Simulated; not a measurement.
The system is H (I4/mmm, 2 atoms in the cell), space group I4/mmm.

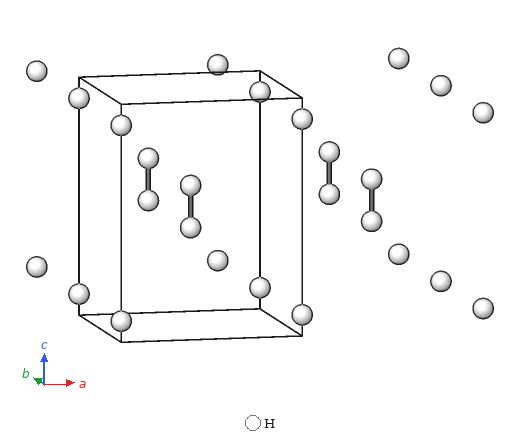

The structure (hydrogen white). Bonds to atoms that aren't drawn are left out. 2×2×1 conventional cells are drawn. Some periodic images of atoms are drawn too.

Symmetry: I4/mmm, No. 139, tetragonal system. Conventional cell: a = 3.303 Å, b = 3.303 Å, c = 4.278 Å, α = 90.00°, β = 90.00°, γ = 90.00°. H has 1 H at 0.76 Å nearest.

```xyz
2
Lattice="-1.6514 1.6514 2.1392 1.6514 -1.6514 2.1392 1.6514 1.6514 -2.1392" Properties=species:S:1:pos:R:3 pbc="T T T"
H     0.0000    0.0000    3.8986
H     0.0000    0.0000    0.3798
```

Level of theory: DFT PBEsol+D4, scalar-relativistic, plane waves, PAW. Run with cutoff 420 eV, 8×8×8 k-mesh, fixed occupations. In the phonons the program treats the change of the C6 weights of the dispersion term with coordination only in part.

What does the calculation give for the static dielectric tensor (ions relaxed, fixed cell)?

With one main axis (tetragonal system), two principal values must be equal and the third, along that axis, is free. The principal values of the static dielectric tensor (ions relaxed, fixed cell) are 1.50, 1.50 and 1.71.

Static dielectric tensor (ions relaxed, fixed cell):

```
1.50 0.00 0.00
0.00 1.50 0.00
0.00 0.00 1.71
```

Run time: 20 s on 4 threads of Arm Neoverse N1, shared host (DFPT phonons and Raman tensors, PBEsol+D4, H, 2 atoms, k-mesh 8×8×8, cutoff 420 eV).

[Logs are printed without paths, hosts, clocks, repeated set-up lines and the standing remarks that a program may print on its own settings, such as how far it seeks lower states.]

[Hosts, paths, dates, database ids (printed as entryN), source tags and the programs' standing remarks are cut or masked in the printed files.]
